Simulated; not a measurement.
## Run report: F, geometry relaxation (part 1 of 3)

The run: geometry relaxation of F (Immm, 1 atom in the cell). Method and program: DFT PBE, scalar-relativistic, plane waves, PAW, no spin polarisation.

The structure was made by swapping elements on the sites of another compound; it need not be a known phase. It belongs to a series of runs on one base structure; here: Br -> F on all its sites, cell and atoms relaxed.

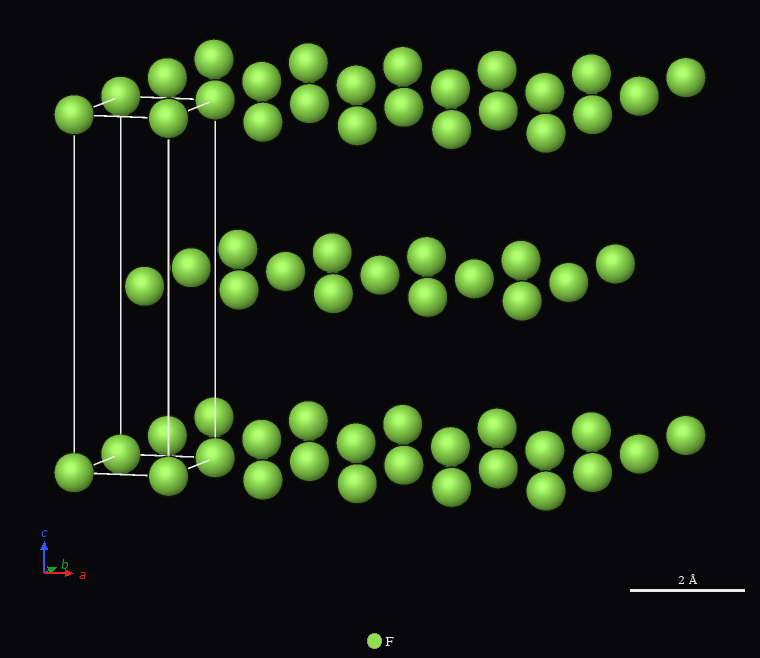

*The input geometry (ball-and-stick view of the cell 2 times as large as that of the calculation, set on its symmetry axes, repeated 5 × 3 × 1, seen slightly off an axis).*

Key numbers:

- outcome: converged
- space group (tolerance 0.01 Å): Immm (71)
- electrons treated: 7
- free energy: −805.2756 eV
- Fermi energy: −4.290 eV
- gap on the k-point mesh: none (metallic)
- pressure: 0.05 GPa
- final volume: 16.64 Å³
- largest force (length of the vector) at the end: under 0.001 eV/Å
- final cell: a = 3.708 Å, b = 3.708 Å, c = 3.708 Å, α = 153.24°, β = 133.23°, γ = 54.71°
- hardware: 1 thread of an Arm (aarch64) CPU, shared host
- wall time: 9.3 min
- peak memory: 0.77 GiB

Notes:

The cell holds an odd number of electrons but the run has no spin polarisation, so it comes out as a metal.

Input:
```yaml
crystal:
  lattice:
    - [-0.8696663223, 1.3700214919, 3.1715650328]
    - [0.8696663223, -1.3700214919, 3.1715650328]
    - [0.8696663223, 1.3700214919, -3.1715650328]
  atoms:
    - { symbol: F, position: [0.0, 0.0, 0.0] }
basis:
  ecutwfc: 420
kpoints:
  mp_grid: { grid: [28, 28, 28] }
hamiltonian:
  xc: pbe
scf:
  occupations: { method: gaussian, width: 0.1 }
output:
  forces: true
  stress: true
  eigenvalues: true
relax:
  adjacent_minimum: "off"
  f_tol: 0.01
  max_steps: 60
  cell: { stress_tol: 0.1 }
```

Command:
```bash
dft run input.yaml --threads 1 --pin off --max-ram 1331MiB --backend cpu --events-out ev --progress --plain --runs-dir out
```

Log:
```
basis.fft_grid_basis auto: the FFT boxes are laid along the combinations [[1, 0, 1], [0, 1, 1], [0, 0, 1]] of the cell's own vectors, 2.740, 1.739 and 3.563 Å long. The dense box has 20×15×24 points. Along the cell's own vectors, as sized, it would have 24×24×24, 1.92 times as many. Of the 8 symmetry operations that the crystal satisfies within crystal.symmetry.tolerance (time reversal apart; of a slab, those that keep its plane) the dense box along the cell's own vectors carries 8, and the one as laid loses 6 of those. basis.fft_grid_basis: typed keeps the cell's own vectors: state it where this run's energies or levels are differenced outside the engine with another run's, or held beside a run that keeps those vectors.
Engine: dft, aarch64-unknown-linux-gnu
Pseudopotentials: kind: paw
Pseudopotential: F, paw, valence charge 7, recommended cutoff 420 eV (normal), F.paw
Functional definition: PBE
  parameter kappa = 0.804
  parameter beta = 0.06672455060314922
  exchange = pbe_x(kappa = kappa, mu = beta*pi^2/3)
  correlation = pbe_c(beta = beta)
Crystal: 1 atoms, lattice volume = 15.115 Å³
Basis set: ecut = 420 eV, 297 PW (Γ), FFT grids on a1+a3, a2+a3, a3, exchange–correlation on 40×30×48 points (8 copies of the dense FFT grid, shifted against one another)
Bands: 8, of which v1, the nominal top of the filled ones, is band 4 counted from 1 (3 counted from 0)
Symmetry: 8 space group operations
Space group: Immm (ITA 71), of the structure as read, at distance tolerance 2.5e-5 Å
k-points: 3060 of 21952
Non-local potential: F, projectors of the file, l = 0: 2, l = 1: 2, l = 2: 1
PAW form: soft (Blöchl's): semilocal exchange-correlation on the pseudo side does not see the compensation charge
PAW one-centre angular grid: F, 110 points (default); XC on 64 Gauss nodes
Initial density: superposition of atomic densities (neutral atoms: chi_scale 0, normalization atom), corrected by the library's trained network
Initial wavefunctions: pseudopotential atomic-orbital guess
Functional: x = pbe(κ = 0.804, μ = 0.2195149727645171), c = pbe(β = 0.06672455060314922)
SCF iter   1: F=—  HF=-805.275250 eV  |F-HF|=—  |Δ(HF+E_count)|=         —  Δρ=2.54e-2  dr2=1.76e-2  ethr=1.77e-3  ⟨swp⟩=4.7  Hψ=167598  notcnv=0
preconditioner: auto → LDOS  [metal: Δε(μ)=0.001 eV  Ē_g=27.740 eV  σ=0.100 eV  W_gap=0.01  n_scr=2 (ndim 8)  ℏωp=25.3 eV  f_vac=0.324  D(μ)=1.37/eV (n_scr^D=16)  β→1.0]
SCF iter   2: F=—  HF=-805.269598 eV  |F-HF|=—  |Δ(HF+E_count)|=   5.65e-3  Δρ=1.05e-2  dr2=3.14e-3  ethr=2.51e-4  ⟨swp⟩=2.7  Hψ=63878  notcnv=0  defer=399
SCF iter   3: F=—  HF=-805.268972 eV  |F-HF|=—  |Δ(HF+E_count)|=   6.26e-4  Δρ=4.74e-3  dr2=6.43e-4  ethr=4.49e-5  ⟨swp⟩=1.0  Hψ=23288  notcnv=0  defer=399
SCF iter   4: F=—  HF=-805.268816 eV  |F-HF|=—  |Δ(HF+E_count)|=   1.56e-4  Δρ=1.08e-3  dr2=3.51e-5  ethr=9.18e-6  ⟨swp⟩=1.0  Hψ=23280  notcnv=0  defer=399
SCF iter   5: F=—  HF=-805.268799 eV  |F-HF|=—  |Δ(HF+E_count)|=   1.72e-5  Δρ=1.06e-4  dr2=3.88e-7  ethr=5.02e-7  ⟨swp⟩=1.0  Hψ=23280  notcnv=0  defer=399
SCF iter   6: F=-805.268799 eV  HF=-805.268799 eV  |F-HF|=1.30e-9  |Δ(HF+E_count)|=   1.05e-8  Δρ=7.76e-6  dr2=1.85e-9  ethr=1.43e-9  ⟨swp⟩=5.8  Hψ=119488  notcnv=0
SCF 1 converged in 6 iterations: F = -805.268799 eV  dr2 = 1.85e-9
  greatest PAW one-centre occupation: 0.945 electrons in one spin orbital (limit 2), on the F atom at site 0 (counted from 0), in its partial waves of l = 0
relax step   1: F+E_penalty+E_count = -805.26879874 eV  Δ(F+E_penalty+E_count) = +0.000e0 eV  max|allowed force component| = 0.000e0 eV/Å  Δτ_max = 0.0000 Å  P = -1.288 GPa  Ω = 15.115 Å³  (6 SCF iters, dr2 threshold 1.00e-7 eV, accepted)
Crystal: 1 atoms, lattice volume = 15.235 Å³
Initial density: handed on by an earlier stage of this run
Initial wavefunctions: those handed on with the density
iter 1 solved again at ethr=6.89e-6 eV; its pass at ethr=3.10e-3 eV (dr2=4.82e-4 eV) is discarded
SCF iter   1: F=—  HF=-805.270915 eV  |F-HF|=—  |Δ(HF+E_count)|=         —  Δρ=3.53e-3  dr2=5.07e-4  ethr=6.89e-6  ⟨swp⟩=1.2  Hψ=232772  notcnv=0
preconditioner: auto → LDOS  [metal: Δε(μ)=0.001 eV  Ē_g=27.697 eV  σ=0.100 eV  W_gap=0.00  n_scr=2 (ndim 8)  ℏωp=25.2 eV  f_vac=0.324  D(μ)=1.55/eV (n_scr^D=16)  β→1.0]
SCF iter   2: F=—  HF=-805.270840 eV  |F-HF|=—  |Δ(HF+E_count)|=   7.51e-5  Δρ=2.77e-3  dr2=2.26e-4  ethr=6.89e-6  ⟨swp⟩=2.2  Hψ=34299  notcnv=0
SCF iter   3: F=—  HF=-805.270791 eV  |F-HF|=—  |Δ(HF+E_count)|=   4.94e-5  Δρ=4.13e-4  dr2=6.32e-6  ethr=3.24e-6  ⟨swp⟩=1.1  Hψ=25887  notcnv=0
SCF iter   4: F=—  HF=-805.270779 eV  |F-HF|=—  |Δ(HF+E_count)|=   1.14e-5  Δρ=6.70e-5  dr2=4.28e-7  ethr=9.03e-8  ⟨swp⟩=1.0  Hψ=24480  notcnv=0
SCF iter   5: F=-805.270780 eV  HF=-805.270780 eV  |F-HF|=2.44e-9  |Δ(HF+E_count)|=   8.41e-8  Δρ=8.73e-6  dr2=4.56e-9  ethr=1.43e-9  ⟨swp⟩=5.0  Hψ=122289  notcnv=0
SCF 2 converged in 5 iterations: F = -805.270780 eV  dr2 = 4.56e-9
relax step   2: F+E_penalty+E_count = -805.27077954 eV  Δ(F+E_penalty+E_count) = -1.981e-3 eV  max|allowed force component| = 0.000e0 eV/Å  Δτ_max = 0.0000 Å  P = -0.603 GPa  Ω = 15.235 Å³  energy of the carried Pulay correction = -1.101e-3 eV  (5 SCF iters, dr2 threshold 1.00e-7 eV, accepted)
Crystal: 1 atoms, lattice volume = 15.358 Å³
iter 1 solved again at ethr=6.32e-6 eV; its pass at ethr=3.10e-3 eV (dr2=4.42e-4 eV) is discarded
SCF iter   1: F=—  HF=-805.270751 eV  |F-HF|=—  |Δ(HF+E_count)|=         —  Δρ=3.45e-3  dr2=4.72e-4  ethr=6.32e-6  ⟨swp⟩=1.2  Hψ=232382  notcnv=0
preconditioner: auto → LDOS  [metal: Δε(μ)=0.000 eV  Ē_g=27.624 eV  σ=0.100 eV  W_gap=0.00  n_scr=2 (ndim 8)  ℏωp=25.1 eV  f_vac=0.328  D(μ)=1.58/eV (n_scr^D=20)  β→1.0]
SCF iter   2: F=—  HF=-805.270689 eV  |F-HF|=—  |Δ(HF+E_count)|=   6.28e-5  Δρ=2.71e-3  dr2=2.18e-4  ethr=6.32e-6  ⟨swp⟩=2.2  Hψ=34244  notcnv=0
SCF iter   3: F=—  HF=-805.270642 eV  |F-HF|=—  |Δ(HF+E_count)|=   4.69e-5  Δρ=4.19e-4  dr2=6.40e-6  ethr=3.12e-6  ⟨swp⟩=1.1  Hψ=25031  notcnv=0
SCF iter   4: F=—  HF=-805.270628 eV  |F-HF|=—  |Δ(HF+E_count)|=   1.33e-5  Δρ=6.67e-5  dr2=4.36e-7  ethr=9.15e-8  ⟨swp⟩=1.0  Hψ=24480  notcnv=0
SCF iter   5: F=-805.270628 eV  HF=-805.270628 eV  |F-HF|=2.69e-9  |Δ(HF+E_count)|=   9.42e-8  Δρ=8.95e-6  dr2=4.95e-9  ethr=1.43e-9  ⟨swp⟩=5.0  Hψ=122461  notcnv=0
SCF 3 converged in 5 iterations: F = -805.270628 eV  dr2 = 4.95e-9
  greatest PAW one-centre occupation: 0.946 electrons in one spin orbital (limit 2), on the F atom at site 0 (counted from 0), in its partial waves of l = 0
relax step   3: F+E_penalty+E_count = -805.27062848 eV  Δ(F+E_penalty+E_count) = +1.511e-4 eV  max|allowed force component| = 0.000e0 eV/Å  Δτ_max = 0.0000 Å  P = +0.041 GPa  Ω = 15.358 Å³  energy of the carried Pulay correction = -2.194e-3 eV  (5 SCF iters, dr2 threshold 1.00e-7 eV, accepted)
Crystal: 1 atoms, lattice volume = 15.339 Å³
iter 1 solved again at ethr=5.07e-8 eV; its pass at ethr=3.10e-3 eV (dr2=3.55e-6 eV) is discarded
SCF iter   1: F=—  HF=-805.270813 eV  |F-HF|=—  |Δ(HF+E_count)|=         —  Δρ=2.97e-4  dr2=3.95e-6  ethr=5.07e-8  ⟨swp⟩=2.0  Hψ=223308  notcnv=0
preconditioner: auto → LDOS  [metal: Δε(μ)=0.000 eV  Ē_g=27.616 eV  σ=0.100 eV  W_gap=0.00  n_scr=2 (ndim 8)  ℏωp=25.1 eV  f_vac=0.328  D(μ)=1.56/eV (n_scr^D=20)  β→1.0]
SCF iter   2: F=—  HF=-805.270799 eV  |F-HF|=—  |Δ(HF+E_count)|=   1.36e-5  Δρ=1.95e-4  dr2=1.17e-6  ethr=5.07e-8  ⟨swp⟩=2.0  Hψ=34693  notcnv=0
SCF iter   3: F=-805.270799 eV  HF=-805.270799 eV  |F-HF|=2.72e-8  |Δ(HF+E_count)|=   2.10e-7  Δρ=4.64e-5  dr2=7.52e-8  ethr=1.43e-9  ⟨swp⟩=2.3  Hψ=82873  notcnv=0
SCF 4 converged in 3 iterations: F = -805.270799 eV  dr2 = 7.52e-8
relax step   4: F+E_penalty+E_count = -805.27079890 eV  Δ(F+E_penalty+E_count) = -1.704e-4 eV  max|allowed force component| = 0.000e0 eV/Å  Δτ_max = 0.0000 Å  P = -0.001 GPa  Ω = 15.339 Å³  energy of the carried Pulay correction = -2.037e-3 eV  (3 SCF iters, dr2 threshold 1.00e-7 eV, accepted)
Initial wavefunctions: pseudopotential atomic-orbital guess (no wavefunctions were taken with the density)
iter 1 solved again at ethr=6.60e-8 eV; its pass at ethr=3.10e-3 eV (dr2=4.62e-6 eV) is discarded
SCF iter   1: F=—  HF=-805.273371 eV  |F-HF|=—  |Δ(HF+E_count)|=         —  Δρ=4.29e-4  dr2=3.60e-6  ethr=6.60e-8  ⟨swp⟩=2.7  Hψ=231008  notcnv=0
preconditioner: auto → LDOS  [metal: Δε(μ)=0.000 eV  Ē_g=27.617 eV  σ=0.100 eV  W_gap=0.00  n_scr=2 (ndim 8)  ℏωp=25.1 eV  f_vac=0.329  D(μ)=1.56/eV (n_scr^D=20)  β→1.0]
SCF iter   2: F=—  HF=-805.273479 eV  |F-HF|=—  |Δ(HF+E_count)|=   1.08e-4  Δρ=1.64e-4  dr2=1.15e-6  ethr=5.14e-8  ⟨swp⟩=2.0  Hψ=35296  notcnv=0
SCF iter   3: F=—  HF=-805.273478 eV  |F-HF|=—  |Δ(HF+E_count)|=   7.84e-7  Δρ=4.39e-5  dr2=6.78e-8  ethr=1.64e-8  ⟨swp⟩=2.1  Hψ=35337  notcnv=0
SCF iter   4: F=—  HF=-805.273478 eV  |F-HF|=—  |Δ(HF+E_count)|=   6.39e-8  Δρ=2.19e-5  dr2=1.48e-8  ethr=9.68e-10  ⟨swp⟩=1.1  Hψ=25210  notcnv=0
SCF iter   5: F=—  HF=-805.273478 eV  |F-HF|=—  |Δ(HF+E_count)|=  3.37e-10  Δρ=8.64e-6  dr2=2.40e-9  ethr=2.11e-10  ⟨swp⟩=1.0  Hψ=24480  notcnv=0
SCF iter   6: F=—  HF=-805.273478 eV  |F-HF|=—  |Δ(HF+E_count)|=   1.73e-9  Δρ=2.02e-6  dr2=1.29e-10  ethr=3.42e-11  ⟨swp⟩=1.0  Hψ=24480  notcnv=0
SCF iter   7: F=-805.273478 eV  HF=-805.273478 eV  |F-HF|=6.82e-13  |Δ(HF+E_count)|=  8.79e-11  Δρ=2.45e-7  dr2=1.71e-12  ethr=1.00e-12  ⟨swp⟩=3.6  Hψ=60603  notcnv=0
SCF 5 converged in 7 iterations: F = -805.273478 eV  dr2 = 1.71e-12
relax step   5: F+E_penalty+E_count = -805.27347804 eV  Δ(F+E_penalty+E_count) = -2.679e-3 eV  max|allowed force component| = 0.000e0 eV/Å  Δτ_max = 0.0000 Å  P = +0.294 GPa  Ω = 15.339 Å³  stress off target by 6.19e-1 GPa  SCF on the basis re-selected at this cell (its energy is not comparable with the rows above)  (7 SCF iters)
basis re-selected at this cell: Δ(F+E_penalty+E_count) = -2.679e-3 eV, ΔP = +0.295 GPa vs the last step (what re-selecting the basis moved, of the pressure what is left beyond the Pulay correction that the steps carried, after the strain that the cell walked since its last selection, with what the two solves' SCF thresholds leave and, on support functions, any second-order correction that the steps lacked; it is no measure of the basis error at this ecutwfc). This SCF's stress stands 6.19e-1 GPa from its target on what of the cell is left free (relax.cell.stress_tol is 1.00e-1 GPa) and its largest allowed force component is 0.00e0 eV/Å (relax.f_tol is 1.00e-2 eV/Å): not within both, so this SCF does not close the relaxation
Crystal: 1 atoms, lattice volume = 15.603 Å³
iter 1 solved again at ethr=2.43e-6 eV; its pass at ethr=3.10e-3 eV (dr2=1.70e-4 eV) is discarded
SCF iter   1: F=—  HF=-805.272245 eV  |F-HF|=—  |Δ(HF+E_count)|=         —  Δρ=2.33e-3  dr2=1.80e-4  ethr=2.43e-6  ⟨swp⟩=1.5  Hψ=234409  notcnv=0
preconditioner: auto → LDOS  [metal: Δε(μ)=0.001 eV  Ē_g=27.472 eV  σ=0.100 eV  W_gap=0.00  n_scr=2 (ndim 8)  ℏωp=24.9 eV  f_vac=0.334  D(μ)=1.62/eV (n_scr^D=20)  β→1.0]
SCF iter   2: F=—  HF=-805.272243 eV  |F-HF|=—  |Δ(HF+E_count)|=   2.53e-6  Δρ=1.90e-3  dr2=1.08e-4  ethr=2.43e-6  ⟨swp⟩=2.2  Hψ=35709  notcnv=0
SCF iter   3: F=—  HF=-805.272216 eV  |F-HF|=—  |Δ(HF+E_count)|=   2.70e-5  Δρ=2.72e-4  dr2=2.19e-6  ethr=1.54e-6  ⟨swp⟩=1.0  Hψ=24480  notcnv=0
SCF iter   4: F=—  HF=-805.272199 eV  |F-HF|=—  |Δ(HF+E_count)|=   1.68e-5  Δρ=2.33e-5  dr2=3.55e-8  ethr=1.43e-9  ⟨swp⟩=3.6  Hψ=117523  notcnv=0
SCF iter   5: F=-805.272199 eV  HF=-805.272199 eV  |F-HF|=9.16e-10  |Δ(HF+E_count)|=   2.07e-8  Δρ=4.07e-6  dr2=1.50e-9  ethr=5.07e-10  ⟨swp⟩=1.9  Hψ=77291  notcnv=0
SCF 6 converged in 5 iterations: F = -805.272199 eV  dr2 = 1.50e-9
relax step   6: F+E_penalty+E_count = -805.27219894 eV  Δ(F+E_penalty+E_count) = +1.279e-3 eV  max|allowed force component| = 0.000e0 eV/Å  Δτ_max = 0.0000 Å  P = +0.114 GPa  Ω = 15.603 Å³  energy of the carried Pulay correction = -1.871e-3 eV  (5 SCF iters, dr2 threshold 1.00e-7 eV, accepted)
Crystal: 1 atoms, lattice volume = 15.784 Å³
Basis set: ecut = 420 eV, 305 PW (Γ), FFT grids on a1+a3, a2+a3, a3, exchange–correlation on 40×30×48 points (8 copies of the dense FFT grid, shifted against one another)
iter 1 solved again at ethr=9.47e-7 eV; its pass at ethr=3.10e-3 eV (dr2=6.63e-5 eV) is discarded
```
